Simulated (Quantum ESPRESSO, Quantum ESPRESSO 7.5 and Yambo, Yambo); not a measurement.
# TePb (Fm-3m): one start, several treatments of the self-energy

How much does the gap of TePb (Fm-3m) depend on the approximation to the self-energy?

Main program and level: Quantum ESPRESSO 7.5 and Yambo 5.3.0; PBE and many-body steps on it, plane waves.

**What was measured.**

- Gap 0.19 eV: direct gap at L; earlier experiment (Expt. column of Table 1); 4 K; bulk crystal (literature value) (quoted in “Electronic band structure of epitaxial PbTe (111) thin films observed by angle-resolved photoemission spectroscopy”, 2017, arxiv:1704.07516).

- Gap 0.32 eV: direct gap at L; earlier experiment (Expt. column of Table 1); 300 K; bulk crystal (literature value) (quoted in “Electronic band structure of epitaxial PbTe (111) thin films observed by angle-resolved photoemission spectroscopy”, 2017, arxiv:1704.07516).

- Gap 0.37 eV: thermally activated gap from Seebeck maximum; Seebeck coefficient maximum; bulk crystal (Bridgman-grown p-type crystal, maximum near 450-500 K) (“Site-Specific Contributions to the Band Inversion in a Topological Crystalline Insulator”, 2015, arxiv:1506.06328).

## (1) Set-up

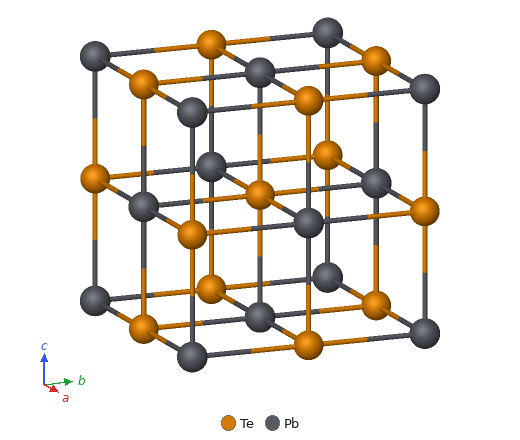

The starting structure, seen slightly off an axis (tellurium orange, lead dark grey). This picture shows the conventional cell, with its axes. Some periodic images of atoms are drawn too.

The cell and positions come from the Crystallography Open Database and are kept as given unless a step says otherwise. Spin-orbit coupling is left out unless a step names it.

## (2) Empty states on the mesh, 4×4×4 mesh, 448 bands

This step: Quantum ESPRESSO 7.5; DFT, PBE, plane waves, norm-conserving pseudopotentials.

The sums over transitions need many empty states on a uniform mesh; this step solves for them.

pw.in reads:

```
&control
  calculation = 'nscf'
  prefix = 'x'
  outdir = 'o'
  pseudo_dir = 'pseudo'
/
&system
  ibrav = 0
  nat = 2
  ntyp = 2
  ecutwfc = 68.0
  nbnd = 448
  force_symmorphic = .true.
/
&electrons
  conv_thr = 1e-9
  electron_maxstep = 80
  diago_full_acc = .true.
  diago_thr_init = 5e-6
/
ATOMIC_SPECIES
  Te 127.6 Te.upf
  Pb 207.2 Pb.upf
CELL_PARAMETERS angstrom
  -0.0000000000 3.2310000000 3.2310000000
  3.2310000000 0.0000000000 3.2310000000
  3.2310000000 3.2310000000 0.0000000000
ATOMIC_POSITIONS crystal
  Te 0.5000000000 0.5000000000 0.5000000000
  Pb 0.0000000000 0.0000000000 0.0000000000
K_POINTS automatic
  4 4 4 0 0 0
```

Launch:

```console
$ OMP_NUM_THREADS=1 mpirun -n 4 pw.x -nk 4 -in pw.in > pw.out
```

What it wrote:

```text
Program PWSCF v.7.5 starts

     This program is part of the open-source Quantum ESPRESSO suite
     for quantum simulation of materials; please cite
         "P. Giannozzi et al., J. Phys.:Condens. Matter 21 395502 (2009);
         "P. Giannozzi et al., J. Phys.:Condens. Matter 29 465901 (2017);
         "P. Giannozzi et al., J. Chem. Phys. 152 154105 (2020);
     in publications or presentations arising from this work. More details at

     Atomic positions and unit cell read from directory:
     o/x.save/

     Message from routine setup:
[...]
k =-0.3536-0.3536 0.3536 (  4338 PWs)   bands (ev):

[...]
[... 44 further rows ...]
   192.5513 193.4195 193.4195 194.0723 194.3945 194.3945 194.8897 194.8897
   196.0249 196.0249 196.9301 197.3995 197.3995 197.6400 198.9307 198.9307

          k = 0.3536 0.0000 0.0000 (  4336 PWs)   bands (ev):

     [... further k-points ...]

     highest occupied, lowest unoccupied level (ev):     9.0348    9.7706

     XML data file, pseudopotentials, collected wavefunctions

=------------------------------------------------------------------------------=
   JOB DONE.
=------------------------------------------------------------------------------=
```

The job ended after 66 s (4 MPI ranks of Arm Neoverse V1, shared host; peak memory 0.93 GiB).

This step gave:

| Quantity | Value |
| --- | --- |
| gap | 0.7358 eV |
| k of the valence top | 0, 0, -0.5 |
| k of the conduction bottom | 0, 0, -0.5 |
| least direct gap | 0.7358 eV |
| k points computed | 8 |
| lowest point of the top converged band, above the valence top | 186.3269 eV |

On this mesh the gap is 0.736 eV.

The density comes from a self-consistent run that is not shown.

## (3) Conversion and set-up

This step: Yambo 5.3.0; conversion and set-up on PBE, plane waves, norm-conserving pseudopotentials.

The states are converted to the many-body program's format and the q mesh is built.

Launch:

```console
$ (cd o/x.save; p2y > p2y.log; mv SAVE ../..); yambo > setup.log
```

What it wrote:

```text
 Yambo, version 5.3.0

 [02] CORE Variables Setup
 =========================

  [02.01] Unit cells
  ==================

  Cell kind             :  FCC
  Atoms in the cell     :  Te  Pb
  number of Te atoms    :  1
  number of Pb atoms    :  1

  List of atomic masses
  Mass of Te    :  127.6000
  Mass of Pb    :  207.2000

  List of atomic coordinates    : [cc]
  Te1       :  6.105705  6.105705  6.105705  order 1
  Pb1       :  0.000000  0.000000  0.000000  order 2

  Alat factors          :  6.105705  6.105705  6.105705 [a.u.]
  Direct lattice volume :  455.2369 [a.u.]
[...]
==========================================

 IBZ Q-points                                      :   8
 BZ  Q-points                                      :   64

 K/Q-points units:
 rlu = crystal or reduced units; cc = cartesian coordinates; iku = interal k-units

 Q [1]          [rlu]:  0.000000  0.000000  0.000000
 Q [2]          [rlu]:  0.12654E-17  0.12654E-17  0.25000
 Q [3]          [rlu]: -0.25308E-17 -0.25308E-17 -0.50000
[...]
Q [7]          [rlu]: -0.14476E-16 -0.50000     -0.50000
 Q [8]          [rlu]:  0.250000 -0.500000 -0.250000

  [03.01] X indexes
  =================

   [03.01.01] Sigma indexes
   ========================

 [06] Game Over & Game summary
```

## (4) G0W0, Godby-Needs plasmon pole

G0W0 replaces the xc potential by the self-energy, built once from these orbitals. Only a window of levels is corrected, while the sums run over the empty bands that the input names.

This step: G0W0 on PBE, plane waves, norm-conserving pseudopotentials.

gw2.in reads:

```
HF_and_locXC
gw0
dyson
ppa
em1d
rim_cut
RandQpts= 1000000
RandGvec= 1 RL
EXXRLvcs= 68 Ry
VXCRLvcs= 272 Ry
Chimod= "HARTREE"
% BndsRnXp
 1 | 191 |
%
NGsBlkXp= 10.5 Ry
% LongDrXp
 1 | 1 | 1 |
%
% GbndRnge
 1 | 191 |
%
DysSolver= "n"
ExtendOut
PPAPntXp= 27.21138 eV
% QPkrange
 3 | 3 | 14 | 17 |
 1 | 1 | 14 | 17 |
%
```

Launch:

```console
$ OMP_NUM_THREADS=1 mpirun -n 4 yambo -F gw2.in -J gw2 -C gw2 > gw2.log
```

What it wrote:

```text
 Yambo, version 5.3.0

 [02] CORE Variables Setup
 =========================

  [... cell, symmetries and grids as in the set-up ...]

  [02.05] Energies & Occupations
  ==============================

  [X] === General ===
  [X] Electronic Temperature                        :  0.000000  0.000000 [eV K]
  [X] Bosonic    Temperature                        :  0.000000  0.000000 [eV K]
  [X] Finite Temperature mode                       : no
  [X] El. density                                   :  0.44471E+24 [cm-3]
  [X] Fermi Level                                   :  9.034842 [eV]

  [X] === Gaps and Widths ===
  [X] Conduction Band Min                           :  0.735770 [eV]
  [X] Valence Band Max                              :  0.000000 [eV]
  [X] Filled Bands                                  :  15
  [X] Empty Bands                                   :    16   448
  [X] Direct Gap                                    :  0.735770 [eV]
  [X] Direct Gap localized at k                     :  3
  [X] Indirect Gap                                  :  0.735770 [eV]
  [X] Indirect Gap between kpts                     :  3  3
  [X] Last valence band width                       :  2.796853 [eV]
  [X] 1st conduction band width                     :  3.364626 [eV]

 [03] Transferred momenta grid and indexing
 ==========================================

 IBZ Q-points                                      :   8
 BZ  Q-points                                      :   64

 K/Q-points units:
 rlu = crystal or reduced units; cc = cartesian coordinates; iku = interal k-units

 Q [1]          [rlu]:  0.000000  0.000000  0.000000
 Q [2]          [rlu]:  0.12654E-17  0.12654E-17  0.25000
 Q [3]          [rlu]: -0.25308E-17 -0.25308E-17 -0.50000
 Q [4]          [rlu]:  0.72382E-17  0.25000      0.25000
 Q [5]          [rlu]:  0.11223E-16  0.25000      0.50000
 Q [6]          [rlu]: -0.25308E-17  0.25000     -0.25000
 Q [7]          [rlu]: -0.14476E-16 -0.50000     -0.50000
 Q [8]          [rlu]:  0.250000 -0.500000 -0.250000

 [04] Coloumb potential Random Integration (RIM)
 ===============================================

  [04.01] RIM initialization
  ==========================

  * Diagonal components only detected *

  8 x (sBL volume)        :  0.068110 [a.u.]
  sBZ random points       :  1000000
  Points outside the sBZ  :   7968281
  RL volume               :  0.544882 [a.u.]
  Integrated volume       :  0.547051 [a.u.]

  [04.02] RIM integrals
  =====================

  Gamma point sphere radius             :  0.074078 [a.u.]
  Points outside the sphere             :   800476
  [Int_sBZ(q=0) 1/q^2]*(Vol_sBZ)^(-1/3) =:  7.776341
                                 should be <:  7.795600

  Summary of Coulomb integrals for non-metallic bands |Q|[au] RIM/Bare

  Q [1] 0.100000E-4 0.997530 * Q [2] 0.222800 1.068455
  Q [4] 0.257267 1.068048 * Q [6] 0.363830 1.030576
  Q [5] 0.426629 1.023062 * Q [3] 0.445599 1.020719
  Q [7] 0.514534 1.016898 * Q [8] 0.575266 1.013869

 [WARNING] [Xp] User bands 1-191 break level degeneracy

 [05] Dipoles
 ============

  [05.01] Setup: observables and procedures
  =========================================

 [06] Dynamic Dielectric Matrix (PPA)
 ====================================

 [WR./gw2//ndb.pp]---------------------------------------------------------------
  Brillouin Zone Q/K grids (IBZ/BZ)                :    8   64    8   64
  RL vectors                                       :   5209 [WF]
  Coulomb cutoff potential                         : none
  Electronic Temperature                           :  0.000000 [K]
  Bosonic    Temperature                           :  0.000000 [K]
  PPA    diel. fun.  energies                      : Perdew, Burke & Ernzerhof(X)+Perdew, Burke & Ernzerhof(C)
  wavefunctions                                    : Perdew, Burke & Ernzerhof(X)+Perdew, Burke & Ernzerhof(C)
  Global Gauge                                     : length
  X matrix size                                    :  283
  X band range                                     :    1  191
  X e/h energy range                               : -1.000000 -1.000000 [eV]
  X Time ordering                                  : R
  X Hxc Kernel                                     : HARTREE
  X Drude frequency                                :  0.000000  0.000000
  X poles                                          :  100.0000 [o/o]
  RL vectors in the sum                            :   5209
  [r,Vnl] included                                 : yes
  Field direction                                  :  0.577350E-5  0.577350E-5  0.577350E-5
  BZ energy Double Grid                            : no
  BZ energy DbGd points                            : 0
  BZ Q point size factor                           : -1.000000
  X Optical Averaged directions                    : none

 [07] Local Exchange-Correlation + Non-Local Fock
 ================================================

 [VXC] Plane waves :   34429
 [EXS] Plane waves :   4381

 QP @ state[ 1 ] K range:  1  1
 QP @ state[ 1 ] b range:  14  17
 QP @ state[ 2 ] K range:  3  3
 QP @ state[ 2 ] b range:  14  17

 [xc] Functional : Perdew, Burke & Ernzerhof(X)+Perdew, Burke & Ernzerhof(C)
 [xc] LIBXC used to calculate xc functional
  PP Number of Atomic Species                      :  2
  NLCC RL compoments                               :   34429
  PP Number of Atomic Species                      :  2
  NLCC RL compoments                               :   34429

 [xc] E_xc :  -17.24098 [Ha]
      E_xc :  -34.48197 [Ry]

  Local XC kind (lXC) : Perdew, Burke & Ernzerhof(X)+Perdew, Burke & Ernzerhof(C)
  Non-Local XC kind (nlXC) : Hartree-Fock

  Corrections @ K [1] :  [eV]
 <14|nlXC|14> = -14.40777 -0.29783E-17 <14|lXC|14> = -11.53817 -0.47204E-16
 <15|nlXC|15> = -14.40768  0.47564E-17 <15|lXC|15> = -11.53817  0.18882E-15
 <16|nlXC|16> = -7.378510 -0.30461E-17 <16|lXC|16> = -10.80289 -0.18882E-15
 <17|nlXC|17> = -7.379393  0.38440E-17 <17|lXC|17> = -10.80289  0.94409E-16

  Corrections @ K [3] :  [eV]
 <14|nlXC|14> = -14.28287  0.11616E-17 <14|lXC|14> = -11.80632  0.49378E-21
 <15|nlXC|15> = -13.67790  0.61162E-18 <15|lXC|15> = -12.16271  0.18882E-15
 <16|nlXC|16> = -7.235314  0.10683E-16 <16|lXC|16> = -9.781283  0.94408E-16
 <17|nlXC|17> = -7.631094  0.27166E-17 <17|lXC|17> = -10.04510  0.23602E-15

 [08] Dyson equation: Newton solver
 ==================================

  [08.01] G0W0 (W PPA)
  ====================

  [  GW  ] Bands range     :    1  191
  [GW/PPA] G damping       :  0.100000 [eV]

  QP @ state[ 1 ] K range:  1  1
  QP @ state[ 1 ] b range:  14  17
  QP @ state[ 2 ] K range:  3  3
  QP @ state[ 2 ] b range:  14  17

   Sc/G bands                                       :    1  191
   Sc/G damping                                     :  0.100000 ev
   Sc bands terminator                              : no
   Sx RL components                                 :   4381

   QP @ state[ 1 ] K range                          :  1  1
   QP @ state[ 1 ] b range                          :  14  17
   QP @ state[ 2 ] K range                          :  3  3
   QP @ state[ 2 ] b range                          :  14  17
   GF energies kind                                 : Perdew, Burke & Ernzerhof(X)+Perdew, Burke & Ernzerhof(C)
   GF WF`s kind                                     : Perdew, Burke & Ernzerhof(X)+Perdew, Burke & Ernzerhof(C)
   Xs energies kind                                 : Perdew, Burke & Ernzerhof(X)+Perdew, Burke & Ernzerhof(C)
   Xs WF`s kind                                     : Perdew, Burke & Ernzerhof(X)+Perdew, Burke & Ernzerhof(C)

 [11] Game Over & Game summary
```

Numbers from this step:

* G0W0 gap on the points computed: 1.102 eV
* starting gap on the mesh: 0.7358 eV
* k of the valence top: 0, 0, -0.5
* k of the conduction bottom: 0, 0, -0.5
* least direct G0W0 gap on the computed points: 1.102 eV
* Z at the valence top: 0.7968
* Z at the conduction bottom: 0.8056

The gap on the mesh goes from 0.74 eV to 1.10 eV, a correction of +0.37 eV.

(Part 1 of 2 ends here.)

[Paths, hosts, dates, memory and timing lines, banners, echoed tables and standing remarks are left out of the program output.]

[Logs are printed without paths, hosts, clocks, repeated set-up lines and the standing remarks that a program may print on its own settings, such as how far it seeks lower states.]

[Runs of the session that timed out or met a known fault of the program may be left out.]

[Hosts, paths, dates, database ids (printed as entryN), source tags and the programs' standing remarks are cut or masked in the printed files.]
